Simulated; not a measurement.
Field-gradient calculation, with input and output: Si₁₈AsO₃₅ (charge −1) (part 1 of 3)

Si₁₈AsO₃₅ (defect cell, 54 atoms in the cell, total charge −1), computed with DFT, PBE, plane-wave PAW, default files, scalar-relativistic, no spin polarisation.

The structure derives from an entry of the Crystallography Open Database. It belongs to a series of runs on one base structure; here: As on a O site, charge -1, host positions.

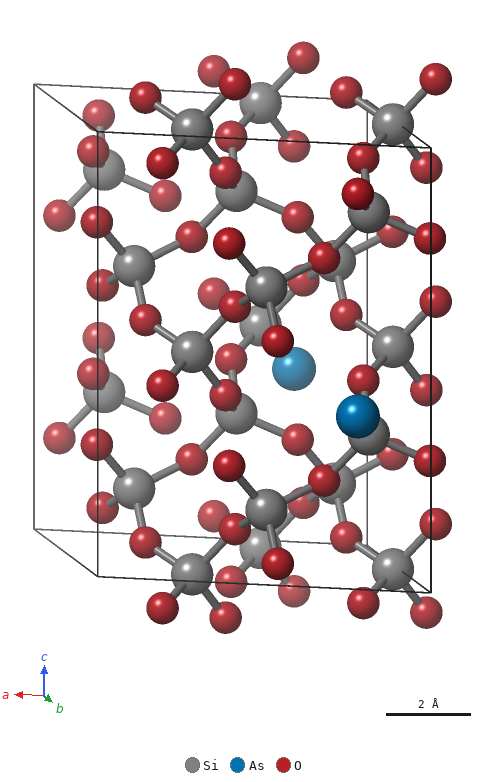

**Figure 1.** The structure as given in the input (ball-and-stick view of the cell of the calculation, seen at an oblique angle; bonded neighbours outside the cell are drawn too). An atom can appear more than once, as a periodic image. Near neighbours in the periodic cell (some may lie outside the picture): Si has 1 As at 1.61 Å and 3 O at 1.61 Å; Si has 4 O at 1.61 Å; As has 2 Si at 1.61 Å; O has 2 Si at 1.61 Å.

Input file:
```yaml
crystal:
  lattice:
    - [7.37454, 4.2576926541, 0.0]
    - [-7.37454, 4.2576926541, 0.0]
    - [0.0, 0.0, 10.8168]
  atoms:
    - { symbol: Si, position: [0.1565766667, 0.8434233333, 0.3333333334] }
    - { symbol: Si, position: [0.1565766667, 0.8434233333, 0.8333333334] }
    - { symbol: Si, position: [0.48991, 0.51009, 0.3333333334] }
    - { symbol: Si, position: [0.48991, 0.51009, 0.8333333334] }
    - { symbol: Si, position: [0.8232433333, 0.1767566667, 0.3333333334] }
    - { symbol: Si, position: [0.8232433333, 0.1767566667, 0.8333333334] }
    - { symbol: Si, position: [0.1565766667, 0.3131533333, 0.1666666666] }
    - { symbol: Si, position: [0.1565766667, 0.3131533333, 0.6666666666] }
    - { symbol: Si, position: [0.48991, 0.97982, 0.1666666666] }
    - { symbol: Si, position: [0.48991, 0.97982, 0.6666666666] }
    - { symbol: Si, position: [0.8232433333, 0.6464866667, 0.1666666666] }
    - { symbol: Si, position: [0.8232433333, 0.6464866667, 0.6666666666] }
    - { symbol: Si, position: [0.3535133333, 0.1767566667, 0.0] }
    - { symbol: Si, position: [0.3535133333, 0.1767566667, 0.5] }
    - { symbol: Si, position: [0.6868466667, 0.8434233333, 0.0] }
    - { symbol: Si, position: [0.6868466667, 0.8434233333, 0.5] }
    - { symbol: Si, position: [0.02018, 0.51009, 0.0] }
    - { symbol: Si, position: [0.02018, 0.51009, 0.5] }
    - { symbol: As, position: [0.22704, 0.04054, 0.39279] }
    - { symbol: O, position: [0.22704, 0.04054, 0.89279] }
    - { symbol: O, position: [0.5603733333, 0.7072066667, 0.39279] }
    - { symbol: O, position: [0.5603733333, 0.7072066667, 0.89279] }
    - { symbol: O, position: [0.8937066667, 0.3738733333, 0.39279] }
    - { symbol: O, position: [0.8937066667, 0.3738733333, 0.89279] }
    - { symbol: O, position: [0.2927933333, 0.8531666667, 0.2261233334] }
    - { symbol: O, position: [0.2927933333, 0.8531666667, 0.7261233334] }
    - { symbol: O, position: [0.6261266667, 0.5198333333, 0.2261233334] }
    - { symbol: O, position: [0.6261266667, 0.5198333333, 0.7261233334] }
    - { symbol: O, position: [0.95946, 0.1865, 0.2261233334] }
    - { symbol: O, position: [0.95946, 0.1865, 0.7261233334] }
    - { symbol: O, position: [0.4801666667, 0.1062933333, 0.0594566666] }
    - { symbol: O, position: [0.4801666667, 0.1062933333, 0.5594566666] }
    - { symbol: O, position: [0.8135, 0.77296, 0.0594566666] }
    - { symbol: O, position: [0.8135, 0.77296, 0.5594566666] }
    - { symbol: O, position: [0.1468333333, 0.4396266667, 0.0594566666] }
    - { symbol: O, position: [0.1468333333, 0.4396266667, 0.5594566666] }
    - { symbol: O, position: [0.22704, 0.1865, 0.10721] }
    - { symbol: O, position: [0.22704, 0.1865, 0.60721] }
    - { symbol: O, position: [0.5603733333, 0.8531666667, 0.10721] }
    - { symbol: O, position: [0.5603733333, 0.8531666667, 0.60721] }
    - { symbol: O, position: [0.8937066667, 0.5198333333, 0.10721] }
    - { symbol: O, position: [0.8937066667, 0.5198333333, 0.60721] }
    - { symbol: O, position: [0.2927933333, 0.4396266667, 0.2738766666] }
    - { symbol: O, position: [0.2927933333, 0.4396266667, 0.7738766666] }
    - { symbol: O, position: [0.6261266667, 0.1062933333, 0.2738766666] }
    - { symbol: O, position: [0.6261266667, 0.1062933333, 0.7738766666] }
    - { symbol: O, position: [0.95946, 0.77296, 0.2738766666] }
    - { symbol: O, position: [0.95946, 0.77296, 0.7738766666] }
    - { symbol: O, position: [0.4801666667, 0.3738733333, 0.4405433334] }
    - { symbol: O, position: [0.4801666667, 0.3738733333, 0.9405433334] }
    - { symbol: O, position: [0.8135, 0.04054, 0.4405433334] }
    - { symbol: O, position: [0.8135, 0.04054, 0.9405433334] }
    - { symbol: O, position: [0.1468333333, 0.7072066667, 0.4405433334] }
    - { symbol: O, position: [0.1468333333, 0.7072066667, 0.9405433334] }
total_charge: -1
kpoints:
  mp_grid: { grid: [3, 3, 2] }
scf:
  occupations: { method: fermi_dirac, width: 0.01 }
hamiltonian:
  xc: pbe
  pseudopotentials: { kind: paw }
output:
  forces: true
  stress: true
  populations: true
  efg:
    quadrupole_moments_barn: { As: 0.311, O: -0.02558 }
    contact_densities: true
```

Machine: 4 threads of Arm Neoverse V1, 24 GiB of memory available, shared host.

Launch command:
```bash
dft run input.yaml --threads 4 --pin off --max-ram 8192MiB --backend cpu --events-out ev --progress --plain --runs-dir out
```

The program's output:
```
Engine: dft, aarch64-unknown-linux-gnu
Pseudopotentials: kind: paw
Pseudopotential: Si, paw, valence charge 4, recommended cutoff 420 eV (normal), Si.paw
Pseudopotential: As, paw, valence charge 15, recommended cutoff 420 eV (normal), As.paw
Pseudopotential: O, paw, valence charge 6, recommended cutoff 420 eV (normal), O.paw
Functional definition: PBE
  parameter kappa = 0.804
  parameter beta = 0.06672455060314922
  exchange = pbe_x(kappa = kappa, mu = beta*pi^2/3)
  correlation = pbe_c(beta = beta)
Crystal: 54 atoms, lattice volume = 679.263 Å³
Basis set: ecut = 420 eV, 13303 PW (Γ), exchange–correlation on 120×120×150 points (8 copies of the dense FFT grid, shifted against one another)
Bands: 203, of which v1, the nominal top of the filled ones, is band 149 counted from 1 (148 counted from 0)
Symmetry: 1 space group operations
Space group: P1 (ITA 1), of the structure as read, at distance tolerance 8.8e-5 Å
k-points: 10 of 18 (time reversal used)
Non-local potential: Si, projectors of the file, l = 0: 2, l = 1: 2, l = 2: 2
Non-local potential: As, projectors of the file, l = 0: 2, l = 1: 2, l = 2: 3, l = 3: 1
Non-local potential: O, projectors of the file, l = 0: 2, l = 1: 2, l = 2: 1
PAW form: soft (Blöchl's): semilocal exchange-correlation on the pseudo side does not see the compensation charge
PAW one-centre angular grid: Si, 110 points (default); XC on 64 Gauss nodes
PAW one-centre angular grid: As, 590 points (default); XC on 64 Gauss nodes
PAW one-centre angular grid: O, 110 points (default); XC on 64 Gauss nodes
Initial density: superposition of atomic densities (neutral atoms scaled as one to the charged cell's electrons: chi_scale 0, normalization atom), corrected by the library's trained network
Initial wavefunctions: pseudopotential atomic-orbital guess
Functional: x = pbe(κ = 0.804, μ = 0.2195149727645171), c = pbe(β = 0.06672455060314922)
SCF iter   1: F=—  HF=-36196.231005 eV  |F-HF|=—  |Δ(HF+E_count)|=         —  Δρ=9.94e-3  dr2=1.07e0  ethr=1.77e-3  ⟨swp⟩=6.1  Hψ=9762  notcnv=0  defer=235
preconditioner: auto → Resta (q_TF=auto, 2.378 Å⁻¹)  ε∞=3.1  [insulator: Δε(μ)=3.699 eV  Ē_g=16.794 eV  σ=0.010 eV  W_gap=1.00  n_scr=158 (ndim 8)  ℏωp=24.2 eV  f_vac=0.110  D(μ)=0.00/eV (n_scr^D=0)  ε∞_Penn≈3.1]
SCF iter   2: F=—  HF=-36195.918871 eV  |F-HF|=—  |Δ(HF+E_count)|=   3.12e-1  Δρ=3.75e-3  dr2=2.24e-1  ethr=3.58e-4  ⟨swp⟩=3.4  Hψ=3895  notcnv=0  defer=482
SCF iter   3: F=—  HF=-36195.843672 eV  |F-HF|=—  |Δ(HF+E_count)|=   7.52e-2  Δρ=1.64e-3  dr2=4.36e-2  ethr=7.51e-5  ⟨swp⟩=3.0  Hψ=3879  notcnv=0  defer=484
SCF iter   4: F=—  HF=-36195.829829 eV  |F-HF|=—  |Δ(HF+E_count)|=   1.38e-2  Δρ=6.32e-4  dr2=2.59e-3  ethr=1.46e-5  ⟨swp⟩=3.2  Hψ=2736  notcnv=0  defer=484
SCF iter   5: F=—  HF=-36195.830510 eV  |F-HF|=—  |Δ(HF+E_count)|=   6.81e-4  Δρ=3.59e-4  dr2=6.20e-4  ethr=8.70e-7  ⟨swp⟩=2.0  Hψ=3883  notcnv=0  defer=484
SCF iter   6: F=—  HF=-36195.830360 eV  |F-HF|=—  |Δ(HF+E_count)|=   1.51e-4  Δρ=6.81e-5  dr2=2.70e-5  ethr=2.08e-7  ⟨swp⟩=2.0  Hψ=3036  notcnv=0  defer=484
SCF iter   7: F=—  HF=-36195.828856 eV  |F-HF|=—  |Δ(HF+E_count)|=   1.50e-3  Δρ=1.94e-5  dr2=2.40e-6  ethr=9.08e-9  ⟨swp⟩=2.0  Hψ=3036  notcnv=0  defer=484
SCF iter   8: F=—  HF=-36195.828857 eV  |F-HF|=—  |Δ(HF+E_count)|=   1.37e-6  Δρ=8.20e-6  dr2=3.92e-7  ethr=8.04e-10  ⟨swp⟩=2.0  Hψ=3036  notcnv=0  defer=484
SCF iter   9: F=-36195.828858 eV  HF=-36195.828858 eV  |F-HF|=5.59e-8  |Δ(HF+E_count)|=   1.60e-7  Δρ=2.26e-6  dr2=3.83e-8  ethr=3.36e-11  ⟨swp⟩=15.5  Hψ=12567  notcnv=0
SCF 1 converged in 9 iterations: F = -36195.828858 eV  dr2 = 3.83e-8
  greatest PAW one-centre occupation: 1.001 electrons in one spin orbital (limit 2), on the As atom at site 18 (counted from 0), in its partial waves of l = 2
```

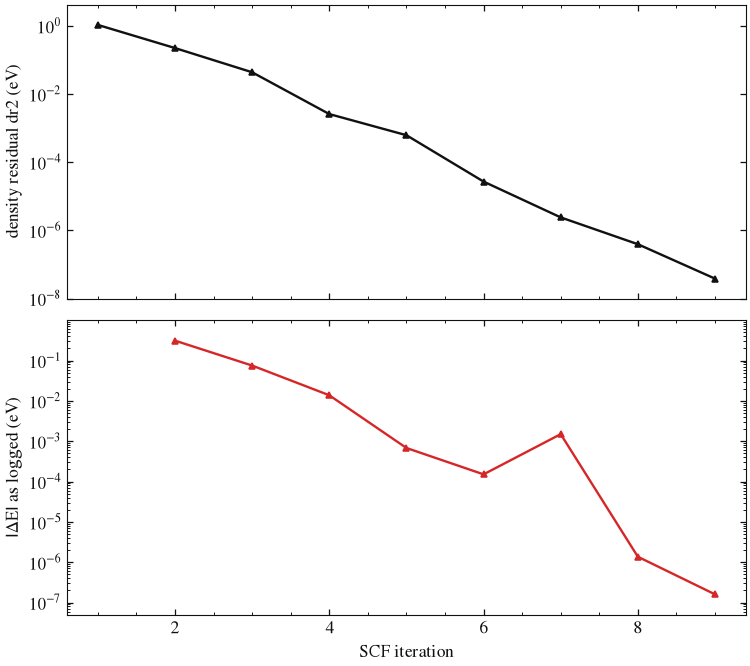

**Figure 2.** Convergence of the self-consistent field: density residual dr2 and size of the energy change against the SCF iteration. The residual falls at every step.

```
SCF converged after 9 iterations
Free energy (F): -36195.828858 eV
Harris-Foulkes:  -36195.828858 eV  (|F-HF|=5.59e-8)
Internal energy: -36195.828858 eV  (E = F + TS)
E sigma→0 (E₀):  -36195.828858 eV
Fermi energy:    7.494183 eV
--- Per-component energies (eV) ---
  E_band       = -1393.264890
  E_kinetic    = 7241.175719
  E_local      = -19729.903300  (includes V_loc(G=0)·N_el)
  E_nonlocal   = 1462.788418
  E_hartree    = 7514.786800
  E_xc         = -3712.748733
  E_vxc        = -4291.675228  (∫ρ·V_xc dr)
  E_paw        = -16639.015525  (= ΣΔE_a)
  E_vpaw       = -1105.319383  (= ΣTr[D̂ρ^β])
  E_aug_tail   = 0.091374  (compensation charges beyond the density's cutoff)
  E_ewald      = -12333.003611
  E_smearing   = -0.000000  (= −TS)
  E_closure    = -0.000000  (closes the sum)
  E_deformation_potential = -12.269151  (in the stress; not in F)
  Σ components = -36195.828858   (vs F -36195.828858, Δ=0.00e0)
--- Forces (eV/Å), atoms counted from 1 ---
  atom   1  Si    16.71766684   -20.23160807   -11.44547313
  atom   2  Si     0.11462648     0.13746691    -0.28659199
  atom   3  Si     0.69082444    -0.56126132     0.84356547
  atom   4  Si     0.04093449    -0.17636729    -0.24922633
  atom   5  Si    -0.03207780    -0.07029143     0.13687864
  atom   6  Si     0.04095472    -0.08379496    -0.27682737
  atom   7  Si     0.38684174     0.01772369     0.76687040
  atom   8  Si     0.93990866     0.02540517    -0.79964941
  atom   9  Si    -0.60183267    -0.89422786     0.98755473
  atom  10  Si    -0.81534384     0.36865715    -1.12263492
  atom  11  Si     0.04338532     0.50443346     1.04279382
  atom  12  Si     0.01716966     0.10729344    -0.57837289
  atom  13  Si    -0.02367943    -0.18339266     0.44282419
  atom  14  Si    -1.31230035    19.54677032    19.94714721
  atom  15  Si    -0.00056359    -0.06801251     0.33214229
  atom  16  Si     0.03721094    -0.02652853    -0.28444557
  atom  17  Si    -0.10025009    -0.01161203     0.34255887
  atom  18  Si    -0.19575855     0.78521350    -0.63601672
  atom  19  As   -19.04440896     0.85203342   -10.66891106
  atom  20  O     -0.31649343    -0.01950420    -0.14660926
  atom  21  O     -0.49353920     0.24116777    -0.13649864
  atom  22  O     -0.33639120     0.03126273    -0.15946145
  atom  23  O     -0.22182591    -0.24806532    -0.19810372
  atom  24  O     -0.33019517     0.02180454    -0.15029128
  atom  25  O      2.26249350    -0.42751095    -2.39607244
  atom  26  O      0.15212498    -0.50426723     0.22756324
  atom  27  O      0.09235057    -0.31428480    -0.48002337
  atom  28  O      0.09828055    -0.29488722     0.07171601
  atom  29  O     -0.02939002    -0.27338147    -0.39877583
  atom  30  O     -0.06382332    -0.47346012     0.15090133
  atom  31  O      0.07565411     0.42991790    -0.48862213
  atom  32  O      1.96235488     1.41572925     2.17696282
  atom  33  O     -0.02619276     0.25008429    -0.50815693
  atom  34  O      0.14849009     0.11126609     0.15073610
  atom  35  O      0.06520370     0.26974566    -0.36107735
  atom  36  O      0.17173341     0.17368753     0.14910870
  atom  37  O      0.11930928    -0.15951415    -0.44135919
  atom  38  O     -1.45419379     0.41807919     2.80498344
  atom  39  O      0.49078997    -0.14260424    -0.19823397
  atom  40  O      0.33867284    -0.30955209     0.32288891
  atom  41  O      0.43922600    -0.38186712    -0.27074090
  atom  42  O      0.02486449    -0.39637802     0.49133071
  atom  43  O     -0.62072595     0.08814638    -0.23560666
  atom  44  O     -0.44691480     0.27404900     0.54666430
  atom  45  O     -0.04129317     0.22759333    -0.07351467
  atom  46  O     -0.12795499     0.16865678     0.57945755
  atom  47  O     -0.36070435    -2.60892699    -1.61736893
  atom  48  O     -0.32131887    -0.01234800     0.31431554
  atom  49  O     -0.83491560     3.16287834     0.40534341
  atom  50  O      0.13567322     0.38332446     0.07839609
  atom  51  O      0.04382753     0.17599033     0.20483140
  atom  52  O      0.16423531     0.32099586     0.12681606
  atom  53  O      2.18519200    -1.89296014     0.87534586
  atom  54  O      0.15214838     0.25720291     0.08895617
  max |Σ_I F_I| component: 6.03e-5 eV/Å
--- Stress (GPa, compression-positive) ---
       12.644832      -6.033420      -3.702565
       -6.033420      21.292792      10.696686
       -3.702566      10.696701      17.069173
  P = ⅓ Tr σ = 17.0023 GPa (170.023 kbar)
--- PAW observables at the nuclei: V_zz in 10²¹ V/m², potentials from the cell's mean, atoms counted from 1 ---
  atom   1  Si V_zz =    -8.807706   η = 0.0740   by run symmetry: allowed
            electrostatic potential = -1358.770408 V   contact ρ = 12808.144324 e/Å³
  atom   2  Si V_zz =    +0.775744   η = 0.5652   by run symmetry: allowed
            electrostatic potential = -1355.053465 V   contact ρ = 12801.381511 e/Å³
  atom   3  Si V_zz =    +0.922169   η = 0.1504   by run symmetry: allowed
            electrostatic potential = -1355.628807 V   contact ρ = 12801.336407 e/Å³
  atom   4  Si V_zz =    +0.776410   η = 0.6560   by run symmetry: allowed
            electrostatic potential = -1355.028406 V   contact ρ = 12801.381884 e/Å³
  atom   5  Si V_zz =    +0.792935   η = 0.7675   by run symmetry: allowed
            electrostatic potential = -1355.412049 V   contact ρ = 12801.386465 e/Å³
  atom   6  Si V_zz =    +0.814624   η = 0.6238   by run symmetry: allowed
            electrostatic potential = -1355.045978 V   contact ρ = 12801.417014 e/Å³
  atom   7  Si V_zz =    +0.807174   η = 0.6351   by run symmetry: allowed
            electrostatic potential = -1355.272963 V   contact ρ = 12801.340836 e/Å³
  atom   8  Si V_zz =    -1.167907   η = 0.8275   by run symmetry: allowed
            electrostatic potential = -1355.516742 V   contact ρ = 12801.545341 e/Å³
  atom   9  Si V_zz =    -0.901254   η = 0.9086   by run symmetry: allowed
            electrostatic potential = -1355.490212 V   contact ρ = 12801.351543 e/Å³
  atom  10  Si V_zz =    +0.800208   η = 0.5349   by run symmetry: allowed
            electrostatic potential = -1355.476179 V   contact ρ = 12801.449956 e/Å³
  atom  11  Si V_zz =    +1.103098   η = 0.7161   by run symmetry: allowed
            electrostatic potential = -1355.551319 V   contact ρ = 12801.661205 e/Å³
  atom  12  Si V_zz =    +0.807139   η = 0.6181   by run symmetry: allowed
            electrostatic potential = -1355.173528 V   contact ρ = 12801.366403 e/Å³
  atom  13  Si V_zz =    +0.790185   η = 0.6115   by run symmetry: allowed
            electrostatic potential = -1355.111986 V   contact ρ = 12801.377230 e/Å³
  atom  14  Si V_zz =    -8.487122   η = 0.0836   by run symmetry: allowed
            electrostatic potential = -1358.732735 V   contact ρ = 12807.907414 e/Å³
  atom  15  Si V_zz =    +0.818193   η = 0.5649   by run symmetry: allowed
            electrostatic potential = -1355.052683 V   contact ρ = 12801.417454 e/Å³
  atom  16  Si V_zz =    +0.801982   η = 0.6475   by run symmetry: allowed
            electrostatic potential = -1355.349718 V   contact ρ = 12801.352584 e/Å³
  atom  17  Si V_zz =    +0.773161   η = 0.5956   by run symmetry: allowed
            electrostatic potential = -1355.042909 V   contact ρ = 12801.395306 e/Å³
  atom  18  Si V_zz =    -1.121104   η = 0.6125   by run symmetry: allowed
            electrostatic potential = -1355.678329 V   contact ρ = 12801.610602 e/Å³
  atom  19  As V_zz =   -23.164859   η = 0.1373   by run symmetry: allowed   C_q = -174.1985 MHz
            electrostatic potential = -4515.127990 V   contact ρ = 235500.791522 e/Å³
  atom  20  O  V_zz =    +9.159243   η = 0.1990   by run symmetry: allowed   C_q = -5.6652 MHz
            electrostatic potential = -619.332005 V   contact ρ = 2153.562334 e/Å³
  atom  21  O  V_zz =    +9.234222   η = 0.1650   by run symmetry: allowed   C_q = -5.7116 MHz
            electrostatic potential = -619.755899 V   contact ρ = 2153.533751 e/Å³
  atom  22  O  V_zz =    +9.110503   η = 0.1963   by run symmetry: allowed   C_q = -5.6350 MHz
            electrostatic potential = -619.256722 V   contact ρ = 2153.565065 e/Å³
  atom  23  O  V_zz =    +9.053894   η = 0.2144   by run symmetry: allowed   C_q = -5.6000 MHz
            electrostatic potential = -619.758090 V   contact ρ = 2153.624337 e/Å³
  atom  24  O  V_zz =    +9.098736   η = 0.2058   by run symmetry: allowed   C_q = -5.6278 MHz
            electrostatic potential = -619.257354 V   contact ρ = 2153.567906 e/Å³
  atom  25  O  V_zz =    +9.506385   η = 0.1598   by run symmetry: allowed   C_q = -5.8799 MHz
            electrostatic potential = -620.600705 V   contact ρ = 2153.728222 e/Å³
  atom  26  O  V_zz =    +9.165717   η = 0.2193   by run symmetry: allowed   C_q = -5.6692 MHz
            electrostatic potential = -619.504844 V   contact ρ = 2153.566274 e/Å³
  atom  27  O  V_zz =    +9.083787   η = 0.1894   by run symmetry: allowed   C_q = -5.6185 MHz
            electrostatic potential = -619.729884 V   contact ρ = 2153.547606 e/Å³
  atom  28  O  V_zz =    +9.139650   η = 0.1943   by run symmetry: allowed   C_q = -5.6531 MHz
            electrostatic potential = -619.384305 V   contact ρ = 2153.617697 e/Å³
  atom  29  O  V_zz =    +9.253861   η = 0.2437   by run symmetry: allowed   C_q = -5.7237 MHz
            electrostatic potential = -619.651754 V   contact ρ = 2153.575909 e/Å³
  atom  30  O  V_zz =    +8.976653   η = 0.2172   by run symmetry: allowed   C_q = -5.5523 MHz
            electrostatic potential = -619.438991 V   contact ρ = 2153.627279 e/Å³
  atom  31  O  V_zz =    +9.230133   η = 0.1656   by run symmetry: allowed   C_q = -5.7090 MHz
            electrostatic potential = -619.497889 V   contact ρ = 2153.469243 e/Å³
  atom  32  O  V_zz =    +8.669959   η = 0.3481   by run symmetry: allowed   C_q = -5.3626 MHz
            electrostatic potential = -620.583546 V   contact ρ = 2154.229647 e/Å³
  atom  33  O  V_zz =    +9.066366   η = 0.2018   by run symmetry: allowed   C_q = -5.6077 MHz
            electrostatic potential = -619.434431 V   contact ρ = 2153.561968 e/Å³
  atom  34  O  V_zz =    +9.294749   η = 0.1644   by run symmetry: allowed   C_q = -5.7490 MHz
            electrostatic potential = -619.654273 V   contact ρ = 2153.677042 e/Å³
  atom  35  O  V_zz =    +9.131590   η = 0.2082   by run symmetry: allowed   C_q = -5.6481 MHz
            electrostatic potential = -619.380104 V   contact ρ = 2153.558024 e/Å³
  atom  36  O  V_zz =    +8.865907   η = 0.2243   by run symmetry: allowed   C_q = -5.4838 MHz
            electrostatic potential = -619.737560 V   contact ρ = 2153.709763 e/Å³
  atom  37  O  V_zz =    +9.239641   η = 0.1948   by run symmetry: allowed   C_q = -5.7149 MHz
            electrostatic potential = -619.604031 V   contact ρ = 2153.800215 e/Å³
  atom  38  O  V_zz =    +8.353244   η = 0.3473   by run symmetry: allowed   C_q = -5.1667 MHz
            electrostatic potential = -620.546910 V   contact ρ = 2154.392502 e/Å³
  atom  39  O  V_zz =    +8.963139   η = 0.2146   by run symmetry: allowed   C_q = -5.5439 MHz
            electrostatic potential = -619.483284 V   contact ρ = 2153.676286 e/Å³
  atom  40  O  V_zz =    +9.186844   η = 0.1849   by run symmetry: allowed   C_q = -5.6823 MHz
```

Run time: the run behind this (54 atoms in its input) took 97 s of wall time on 4 threads of Arm Neoverse V1. The machine was shared, so the time is rough. The program was a development build.
